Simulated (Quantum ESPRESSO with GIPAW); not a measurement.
# 17O shielding of Li2O under strain

GIPAW runs (PBEsol, plane-wave PAW from pslibrary 1.0.0 recipes, cutoffs 55 and 330 Ry, one 4×6×4 mesh for all shielding runs; Quantum ESPRESSO with GIPAW, a patched development version; no spin-orbit coupling, no macroscopic shape term) on Li2O, space group Pnma before straining. The cell below is strained equally along all axes, and the atoms are relaxed in pw.x at each strain, zero included.

```xyz
12
Lattice="5.0446 0.0000 0.0000 0.0000 3.0809 0.0000 0.0000 0.0000 5.8165" Properties=species:S:1:pos:R:3 pbc="T T T"
O     3.8024    0.7702    3.4918
O     3.7645    2.3107    0.5835
O     1.2801    0.7702    5.2330
O     1.2422    2.3107    2.3247
Li    4.9861    2.3107    4.8899
Li    4.3322    2.3107    2.4445
Li    3.2347    0.7702    5.3527
Li    2.5808    0.7702    1.9816
Li    2.4638    2.3107    3.8349
Li    1.8099    2.3107    0.4638
Li    0.7124    0.7702    3.3720
Li    0.0585    0.7702    0.9266
```

The cell is a computed entry of the Materials Project; it need not be the form that is stable at ambient conditions.

The bonds are those of O (atom 1; bound to Li9). One row is withheld.

```csv
strain (%),mean bond (Å),σ_iso O (ppm),σ_iso Li(1) (ppm),σ_iso Li(2) (ppm),span O (ppm)
-1.5,2.0393,200.25,76.609,75.284,6.7
-1.125,2.0473,198.95,76.713,75.423,7.1
-0.75,2.0554,?,?,?,?
0,2.0717,194.85,76.989,75.845,8.7
+0.375,2.0795,193.69,77.105,75.972,8.6
+0.75,2.0874,192.38,77.203,76.104,9.0
+1.5,2.1042,189.46,77.356,76.382,10.5
```

**Task.** Fit σ_iso of O against strain, judge whether a straight line is enough, and predict the withheld row at -0.75 %.

1. With n = 6: Σx = 0.000, Σy = 1169.58, Σx² = 6.4688, Σxy = -23.085.

2. Slope b = (nΣxy − ΣxΣy)/(nΣx² − (Σx)²) = -3.57 ppm per %, intercept a = (Σy − bΣx)/n = 194.93 ppm.

3. Residuals (run less line), in the order of the table: -0.03, +0.01, -0.08, +0.10, +0.13, -0.12 ppm. They show no clear bend at this precision, so the line is kept.

4. At -0.75 % (inside the fitted range) the line gives 197.61 ppm.

5. The run gives:

```csv
strain (%),mean bond (Å),σ_iso O (ppm),σ_iso Li(1) (ppm),σ_iso Li(2) (ppm),span O (ppm)
-0.75,2.0554,197.69,76.815,75.561,7.6
```

Prediction less run: the line misses by -0.08 ppm. Stretching by 1 % deshields O by about 3.6 ppm, or 1.7 ppm for 0.01 Å of mean bond length. The shift moves the opposite way, scaled by the slope of a reference line. Over the table σ of Li(1) goes from 76.61 to 77.36 ppm. Over the table σ of Li(2) goes from 75.28 to 76.38 ppm. Zero strain is the database's lattice with relaxed atoms, not this functional's rest cell, and neither cutoff nor mesh was tested for the slopes. The omitted shape term, common to all sites, changes with strain too. This build of gipaw.x prints that it is not audited and that its numbers are no references by themselves. The relaxations ran on cheaper settings and stop at small residual forces, which adds noise that small residuals can't be told from. 17O is quadrupolar, so a real line also moves with the field gradient, which is not computed here. pw.x warned of eigenvalues not converged in some cycles of these runs, which then met the threshold.

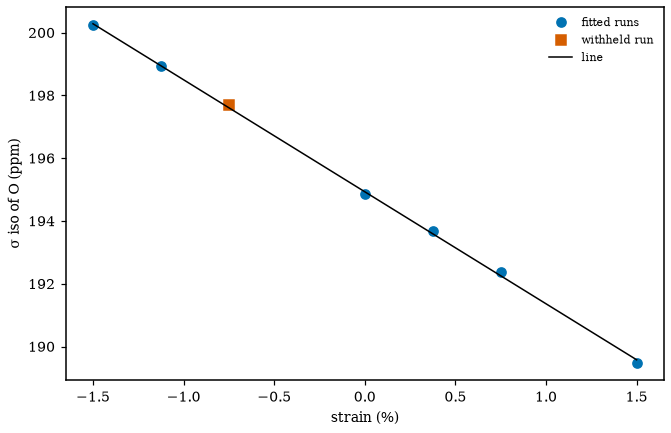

σ_iso of O against strain.

Measured cost of this study's runs, whether or not they are used above (PBEsol, Li2O, 12 atoms, k-mesh 4×6×4, cutoff 55 Ry), all on 4 MPI ranks of Intel Xeon 6975P-C (Granite Rapids), shared host:

| program | run | runs | wall time |
| --- | --- | --- | --- |
| Quantum ESPRESSO's pw.x | SCF | 7 | 42 to 54 s each |
| Quantum ESPRESSO's gipaw.x | NMR shieldings | 7 | 6 to 6.4 min each |

Each time is that of one step. Some steps read the files of earlier runs, which need not all be listed here.

[Banner, clock, file and message-heading lines were taken out of the pw.x and gipaw.x logs.]

[Logs are printed without paths, hosts, clocks, repeated set-up lines and the standing remarks that a program may print on its own settings, such as how far it seeks lower states.]

[Hosts, paths, dates, database ids (printed as entryN), source tags and the programs' standing remarks are cut or masked in the printed files.]

[This study's Quantum ESPRESSO runs used a patched development version (8.0dev).]
